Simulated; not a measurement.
Geometry relaxation of GaSb (part 1 of 2)

GaSb (F-43m, 2 atoms in the cell), computed with DFT PBEsol, scalar-relativistic, plane waves, PAW, no spin polarisation.

The structure derives from an entry of the Crystallography Open Database. It belongs to a series of runs on one base structure; here: relaxed at 6 GPa.

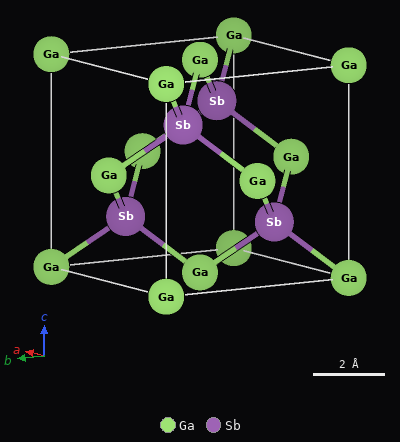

The input geometry (ball-and-stick view of the cell 4 times as large as that of the calculation, set on its symmetry axes, seen at an oblique angle).

Input file
```yaml
crystal:
  lattice:
    - [0.0, 3.0562701464, 3.0562701464]
    - [3.0562701464, 0.0, 3.0562701464]
    - [3.0562701464, 3.0562701464, 0.0]
  atoms:
    - { symbol: Ga, position: [0.0, 0.0, 0.0] }
    - { symbol: Sb, position: [0.75, 0.75, 0.75] }
basis:
  ecutwfc: 420
kpoints:
  mp_grid: { grid: [12, 12, 12] }
hamiltonian:
  xc: pbesol
scf:
  occupations: { method: fermi_dirac, width: 0.15 }
output:
  forces: true
  stress: true
  eigenvalues: true
relax:
  adjacent_minimum: "off"
  f_tol: 0.001
  max_steps: 60
  cell: { stress_tol: 0.02, p_target: 6.0 }
```

Machine: 1 thread of AMD EPYC (Zen 3), 64 GiB of memory available, shared host.

Launch command:
```bash
dft run input.yaml --threads 1 --pin off --max-ram 3072MiB --backend cpu --events-out ev --progress --plain --runs-dir out
```

The program's output
```
Engine: dft, x86_64-unknown-linux-gnu
Pseudopotentials: kind: paw
Pseudopotential: Ga, paw, valence charge 13, recommended cutoff 420 eV (normal), Ga.paw
Pseudopotential: Sb, paw, valence charge 15, recommended cutoff 420 eV (normal), Sb.paw
Functional definition: PBEsol
  exchange = pbesol_x
  correlation = pbesol_c
Crystal: 2 atoms, lattice volume = 57.096 Å³
Basis set: ecut = 420 eV, 1139 PW (Γ), exchange–correlation on 60×60×60 points (8 copies of the dense FFT grid, shifted against one another)
Bands: 18, of which v1, the nominal top of the filled ones, is band 14 counted from 1 (13 counted from 0)
Symmetry: 24 space group operations
Space group: F-43m (ITA 216), of the structure as read, at distance tolerance 3.9e-5 Å
k-points: 72 of 1728 (time reversal used)
Non-local potential: Ga, projectors of the file, l = 0: 2, l = 1: 2, l = 2: 3, l = 3: 1
Non-local potential: Sb, projectors of the file, l = 0: 2, l = 1: 2, l = 2: 2, l = 3: 2
PAW form: soft (Blöchl's): semilocal exchange-correlation on the pseudo side does not see the compensation charge
PAW frozen core: Ga, regenerated for the run's functional, and the local potential with it (the file was generated under x = pbe(κ = 0.804, μ = 0.2195149727645171), c = pbe(β = 0.06672455060314922))
PAW frozen core: Sb, regenerated for the run's functional, and the local potential with it (the file was generated under x = pbe(κ = 0.804, μ = 0.2195149727645171), c = pbe(β = 0.06672455060314922))
PAW one-centre angular grid: Ga, 590 points (default); XC on 64 Gauss nodes
PAW one-centre angular grid: Sb, 590 points (default); XC on 64 Gauss nodes
Initial density: superposition of atomic densities (neutral atoms: chi_scale 0, normalization atom), corrected by the library's trained network
Initial wavefunctions: pseudopotential atomic-orbital guess
Functional: x = pbesol(κ = 0.804, μ = 0.12345679012345678), c = pbesol(β = 0.046)
SCF iter   1: F=—  HF=-10151.539376 eV  |F-HF|=—  |Δ(HF+E_count)|=         —  Δρ=2.70e-3  dr2=5.58e-3  ethr=1.77e-3  ⟨swp⟩=5.1  Hψ=6289  notcnv=0
preconditioner: auto → none  [insulator: Δε(μ)=0.343 eV  Ē_g=14.515 eV  σ=0.150 eV  W_gap=0.52  n_scr=14 (ndim 8)  ℏωp=20.8 eV  f_vac=0.091  D(μ)=0.07/eV (n_scr^D=0)  ε∞_Penn≈3.1]
SCF iter   2: F=—  HF=-10151.536338 eV  |F-HF|=—  |Δ(HF+E_count)|=   3.04e-3  Δρ=1.20e-3  dr2=6.35e-4  ethr=1.99e-5  ⟨swp⟩=2.1  Hψ=2455  notcnv=0
SCF iter   3: F=—  HF=-10151.536509 eV  |F-HF|=—  |Δ(HF+E_count)|=   1.70e-4  Δρ=3.22e-4  dr2=5.44e-5  ethr=2.27e-6  ⟨swp⟩=2.5  Hψ=2343  notcnv=0
SCF iter   4: F=—  HF=-10151.536512 eV  |F-HF|=—  |Δ(HF+E_count)|=   2.97e-6  Δρ=1.83e-4  dr2=1.26e-5  ethr=1.94e-7  ⟨swp⟩=2.0  Hψ=1948  notcnv=0
SCF iter   5: F=—  HF=-10151.536511 eV  |F-HF|=—  |Δ(HF+E_count)|=   5.63e-7  Δρ=8.12e-5  dr2=2.44e-6  ethr=4.48e-8  ⟨swp⟩=2.2  Hψ=2063  notcnv=0
SCF iter   6: F=—  HF=-10151.536512 eV  |F-HF|=—  |Δ(HF+E_count)|=   5.75e-7  Δρ=2.16e-5  dr2=1.68e-7  ethr=8.70e-9  ⟨swp⟩=2.0  Hψ=1949  notcnv=0
SCF iter   7: F=-10151.536512 eV  HF=-10151.536512 eV  |F-HF|=2.53e-10  |Δ(HF+E_count)|=   5.58e-8  Δρ=1.84e-6  dr2=2.50e-9  ethr=3.57e-10  ⟨swp⟩=5.4  Hψ=5372  notcnv=0
SCF 1 converged in 7 iterations: F = -10151.536512 eV  dr2 = 2.50e-9
  greatest PAW one-centre occupation: 0.996 electrons in one spin orbital (limit 2), on the Sb atom at site 1 (counted from 0), in its partial waves of l = 2
relax step   1: F+E_penalty+E_count = -10151.53651185 eV  Δ(F+E_penalty+E_count) = +0.000e0 eV  max|allowed force component| = 1.573e-16 eV/Å  Δτ_max = 0.0000 Å  P = -0.000 GPa  Ω = 57.096 Å³  (7 SCF iters, dr2 threshold 1.00e-7 eV, accepted)
Crystal: 2 atoms, lattice volume = 49.146 Å³
Basis set: ecut = 420 eV, 941 PW (Γ), exchange–correlation on 60×60×60 points (8 copies of the dense FFT grid, shifted against one another)
Initial density: handed on by an earlier stage of this run
Initial wavefunctions: those handed on with the density
iter 1 solved again at ethr=5.89e-5 eV; its pass at ethr=3.10e-3 eV (dr2=1.65e-2 eV) is discarded
SCF iter   1: F=—  HF=-10151.304083 eV  |F-HF|=—  |Δ(HF+E_count)|=         —  Δρ=5.55e-3  dr2=1.67e-2  ethr=5.89e-5  ⟨swp⟩=1.2  Hψ=7871  notcnv=0
preconditioner: auto → none  [insulator: Δε(μ)=0.573 eV  Ē_g=15.248 eV  σ=0.150 eV  W_gap=0.73  n_scr=14 (ndim 8)  ℏωp=22.5 eV  f_vac=0.017  D(μ)=0.04/eV (n_scr^D=0)  ε∞_Penn≈3.2]
SCF iter   2: F=—  HF=-10151.302304 eV  |F-HF|=—  |Δ(HF+E_count)|=   1.78e-3  Δρ=2.50e-3  dr2=2.86e-3  ethr=5.89e-5  ⟨swp⟩=1.0  Hψ=1296  notcnv=0
SCF iter   3: F=—  HF=-10151.302593 eV  |F-HF|=—  |Δ(HF+E_count)|=   2.89e-4  Δρ=4.90e-4  dr2=1.12e-4  ethr=1.02e-5  ⟨swp⟩=2.0  Hψ=1584  notcnv=0
SCF iter   4: F=—  HF=-10151.302549 eV  |F-HF|=—  |Δ(HF+E_count)|=   4.40e-5  Δρ=1.87e-4  dr2=1.25e-5  ethr=4.01e-7  ⟨swp⟩=2.2  Hψ=2139  notcnv=0
SCF iter   5: F=—  HF=-10151.302550 eV  |F-HF|=—  |Δ(HF+E_count)|=   9.90e-7  Δρ=5.29e-5  dr2=8.50e-7  ethr=4.46e-8  ⟨swp⟩=2.0  Hψ=1944  notcnv=0
SCF iter   6: F=-10151.302550 eV  HF=-10151.302550 eV  |F-HF|=3.78e-9  |Δ(HF+E_count)|=   4.82e-7  Δρ=7.10e-6  dr2=2.38e-8  ethr=7.14e-10  ⟨swp⟩=6.2  Hψ=6284  notcnv=0
SCF 2 converged in 6 iterations: F = -10151.302550 eV  dr2 = 2.38e-8
relax step   2: F+E_penalty+E_count = -10151.30255001 eV  Δ(F+E_penalty+E_count) = +2.340e-1 eV  max|allowed force component| = 4.626e-17 eV/Å  Δτ_max = 0.0000 Å  P = +10.978 GPa  Ω = 49.146 Å³  energy of the carried Pulay correction = +1.770e-3 eV  (6 SCF iters, dr2 threshold 2.00e-7 eV, accepted)
Crystal: 2 atoms, lattice volume = 52.458 Å³
Basis set: ecut = 420 eV, 965 PW (Γ), exchange–correlation on 60×60×60 points (8 copies of the dense FFT grid, shifted against one another)
iter 1 solved again at ethr=1.31e-5 eV; its pass at ethr=3.10e-3 eV (dr2=3.66e-3 eV) is discarded
SCF iter   1: F=—  HF=-10151.466747 eV  |F-HF|=—  |Δ(HF+E_count)|=         —  Δρ=2.55e-3  dr2=3.73e-3  ethr=1.31e-5  ⟨swp⟩=2.1  Hψ=8415  notcnv=0
preconditioner: auto → none  [insulator: Δε(μ)=0.543 eV  Ē_g=14.907 eV  σ=0.150 eV  W_gap=0.72  n_scr=14 (ndim 8)  ℏωp=21.8 eV  f_vac=0.069  D(μ)=0.05/eV (n_scr^D=0)  ε∞_Penn≈3.1]
SCF iter   2: F=—  HF=-10151.466625 eV  |F-HF|=—  |Δ(HF+E_count)|=   1.22e-4  Δρ=1.15e-3  dr2=7.01e-4  ethr=1.31e-5  ⟨swp⟩=1.0  Hψ=1296  notcnv=0
SCF iter   3: F=—  HF=-10151.466759 eV  |F-HF|=—  |Δ(HF+E_count)|=   1.34e-4  Δρ=1.89e-4  dr2=1.79e-5  ethr=2.50e-6  ⟨swp⟩=2.0  Hψ=1584  notcnv=0
SCF iter   4: F=—  HF=-10151.466759 eV  |F-HF|=—  |Δ(HF+E_count)|=   3.54e-7  Δρ=8.16e-5  dr2=2.79e-6  ethr=6.39e-8  ⟨swp⟩=2.0  Hψ=2322  notcnv=0
SCF iter   5: F=—  HF=-10151.466760 eV  |F-HF|=—  |Δ(HF+E_count)|=   5.74e-7  Δρ=2.62e-5  dr2=2.35e-7  ethr=9.97e-9  ⟨swp⟩=2.0  Hψ=1961  notcnv=0
SCF iter   6: F=-10151.466760 eV  HF=-10151.466760 eV  |F-HF|=6.89e-9  |Δ(HF+E_count)|=   6.39e-8  Δρ=5.24e-6  dr2=1.65e-8  ethr=7.14e-10  ⟨swp⟩=6.0  Hψ=6028  notcnv=0
SCF 3 converged in 6 iterations: F = -10151.466760 eV  dr2 = 1.65e-8
relax step   3: F+E_penalty+E_count = -10151.46675975 eV  Δ(F+E_penalty+E_count) = -1.642e-1 eV  max|allowed force component| = 4.510e-17 eV/Å  Δτ_max = 0.0000 Å  P = +5.306 GPa  Ω = 52.458 Å³  energy of the carried Pulay correction = +1.002e-3 eV  (6 SCF iters, dr2 threshold 2.00e-7 eV, accepted)
Crystal: 2 atoms, lattice volume = 52.009 Å³
iter 1 solved again at ethr=2.45e-7 eV; its pass at ethr=3.10e-3 eV (dr2=6.85e-5 eV) is discarded
SCF iter   1: F=—  HF=-10151.451088 eV  |F-HF|=—  |Δ(HF+E_count)|=         —  Δρ=3.19e-4  dr2=5.91e-5  ethr=2.45e-7  ⟨swp⟩=3.4  Hψ=8032  notcnv=0
preconditioner: auto → none  [insulator: Δε(μ)=0.560 eV  Ē_g=14.952 eV  σ=0.150 eV  W_gap=0.73  n_scr=14 (ndim 8)  ℏωp=21.8 eV  f_vac=0.046  D(μ)=0.05/eV (n_scr^D=0)  ε∞_Penn≈3.1]
SCF iter   2: F=—  HF=-10151.451084 eV  |F-HF|=—  |Δ(HF+E_count)|=   4.33e-6  Δρ=1.44e-4  dr2=1.06e-5  ethr=2.11e-7  ⟨swp⟩=1.0  Hψ=1296  notcnv=0
SCF iter   3: F=—  HF=-10151.451085 eV  |F-HF|=—  |Δ(HF+E_count)|=   1.63e-6  Δρ=2.70e-5  dr2=4.08e-7  ethr=3.78e-8  ⟨swp⟩=2.0  Hψ=1584  notcnv=0
SCF iter   4: F=-10151.451085 eV  HF=-10151.451085 eV  |F-HF|=1.98e-8  |Δ(HF+E_count)|=   1.24e-7  Δρ=1.05e-5  dr2=4.58e-8  ethr=7.14e-10  ⟨swp⟩=6.6  Hψ=6589  notcnv=0
SCF 4 converged in 4 iterations: F = -10151.451085 eV  dr2 = 4.58e-8
relax step   4: F+E_penalty+E_count = -10151.45108521 eV  Δ(F+E_penalty+E_count) = +1.567e-2 eV  max|allowed force component| = 4.626e-17 eV/Å  Δτ_max = 0.0000 Å  P = +5.967 GPa  Ω = 52.009 Å³  energy of the carried Pulay correction = +1.103e-3 eV  (4 SCF iters, dr2 threshold 2.00e-7 eV, accepted)
Crystal: 2 atoms, lattice volume = 51.988 Å³
iter 1 solved again at ethr=7.81e-10 eV; its pass at ethr=3.10e-3 eV (dr2=2.19e-7 eV) is discarded
SCF iter   1: F=—  HF=-10151.450290 eV  |F-HF|=—  |Δ(HF+E_count)|=         —  Δρ=2.10e-5  dr2=1.88e-7  ethr=7.81e-10  ⟨swp⟩=3.3  Hψ=7925  notcnv=0
preconditioner: auto → none  [insulator: Δε(μ)=0.561 eV  Ē_g=14.953 eV  σ=0.150 eV  W_gap=0.73  n_scr=14 (ndim 8)  ℏωp=21.8 eV  f_vac=0.047  D(μ)=0.05/eV (n_scr^D=0)  ε∞_Penn≈3.1]
SCF iter   2: F=—  HF=-10151.450289 eV  |F-HF|=—  |Δ(HF+E_count)|=   4.83e-7  Δρ=9.73e-6  dr2=4.21e-8  ethr=6.73e-10  ⟨swp⟩=2.0  Hψ=1656  notcnv=0
SCF iter   3: F=—  HF=-10151.450289 eV  |F-HF|=—  |Δ(HF+E_count)|=   2.91e-8  Δρ=4.50e-6  dr2=8.96e-9  ethr=1.50e-10  ⟨swp⟩=2.0  Hψ=1944  notcnv=0
SCF iter   4: F=-10151.450289 eV  HF=-10151.450289 eV  |F-HF|=8.19e-11  |Δ(HF+E_count)|=   4.35e-9  Δρ=6.87e-7  dr2=1.45e-10  ethr=9.78e-12  ⟨swp⟩=5.0  Hψ=4902  notcnv=0
SCF 5 converged in 4 iterations: F = -10151.450289 eV  dr2 = 1.45e-10
relax step   5: F+E_penalty+E_count = -10151.45028921 eV  Δ(F+E_penalty+E_count) = +7.960e-4 eV  max|allowed force component| = 2.197e-17 eV/Å  Δτ_max = 0.0000 Å  P = +5.999 GPa  Ω = 51.988 Å³  energy of the carried Pulay correction = +1.108e-3 eV  (4 SCF iters, dr2 threshold 2.74e-9 eV, accepted)
Initial wavefunctions: pseudopotential atomic-orbital guess (no wavefunctions were taken with the density)
iter 1 solved again at ethr=5.96e-7 eV; its pass at ethr=3.10e-3 eV (dr2=1.67e-4 eV) is discarded
SCF iter   1: F=—  HF=-10151.449095 eV  |F-HF|=—  |Δ(HF+E_count)|=         —  Δρ=1.01e-4  dr2=1.24e-6  ethr=5.96e-7  ⟨swp⟩=2.9  Hψ=9489  notcnv=0
preconditioner: auto → none  [insulator: Δε(μ)=0.561 eV  Ē_g=14.953 eV  σ=0.150 eV  W_gap=0.73  n_scr=14 (ndim 8)  ℏωp=21.8 eV  f_vac=0.045  D(μ)=0.05/eV (n_scr^D=0)  ε∞_Penn≈3.1]
SCF iter   2: F=—  HF=-10151.449096 eV  |F-HF|=—  |Δ(HF+E_count)|=   6.33e-7  Δρ=7.27e-5  dr2=9.86e-7  ethr=4.44e-9  ⟨swp⟩=2.2  Hψ=2042  notcnv=0
SCF iter   3: F=—  HF=-10151.449096 eV  |F-HF|=—  |Δ(HF+E_count)|=   3.65e-7  Δρ=1.54e-5  dr2=1.15e-7  ethr=3.52e-9  ⟨swp⟩=2.0  Hψ=1944  notcnv=0
SCF iter   4: F=—  HF=-10151.449096 eV  |F-HF|=—  |Δ(HF+E_count)|=   1.27e-7  Δρ=3.15e-6  dr2=2.46e-9  ethr=4.09e-10  ⟨swp⟩=2.0  Hψ=1947  notcnv=0
SCF iter   5: F=—  HF=-10151.449096 eV  |F-HF|=—  |Δ(HF+E_count)|=  3.38e-10  Δρ=9.88e-7  dr2=1.75e-10  ethr=8.77e-12  ⟨swp⟩=2.0  Hψ=2300  notcnv=0
SCF iter   6: F=—  HF=-10151.449096 eV  |F-HF|=—  |Δ(HF+E_count)|=  1.38e-10  Δρ=1.29e-7  dr2=3.37e-12  ethr=1.00e-12  ⟨swp⟩=2.0  Hψ=1735  notcnv=0
SCF iter   7: F=-10151.449096 eV  HF=-10151.449096 eV  |F-HF|=3.64e-12  |Δ(HF+E_count)|=    0.00e0  Δρ=1.99e-8  dr2=1.08e-13  ethr=1.00e-12  ⟨swp⟩=5.0  Hψ=5306  notcnv=0
SCF 6 converged in 7 iterations: F = -10151.449096 eV  dr2 = 1.08e-13
relax step   6: F+E_penalty+E_count = -10151.44909586 eV  Δ(F+E_penalty+E_count) = +1.193e-3 eV  max|allowed force component| = 2.776e-17 eV/Å  Δτ_max = 0.0000 Å  P = +6.000 GPa  Ω = 51.988 Å³  stress off target by 1.93e-4 GPa  SCF on the basis re-selected at this cell (its energy is not comparable with the rows above)  (7 SCF iters)
```

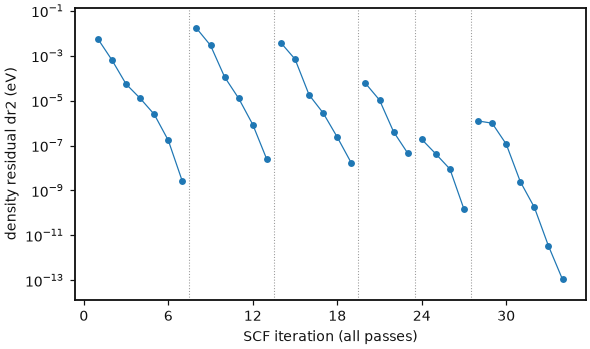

Convergence of the self-consistent field: density residual dr2 against the SCF iteration. The dotted lines part the SCF passes of the relaxation: geometry steps, rejected trials and re-solves on a re-selected basis. The 6 passes take 4 to 7 iterations each, 34 in all.

Cost: the PBEsol cell relaxation behind this (2 atoms in its input) took 44 s of wall time on one thread of AMD EPYC 7R43 (Zen 3). The machine was shared, and the program was a development build.
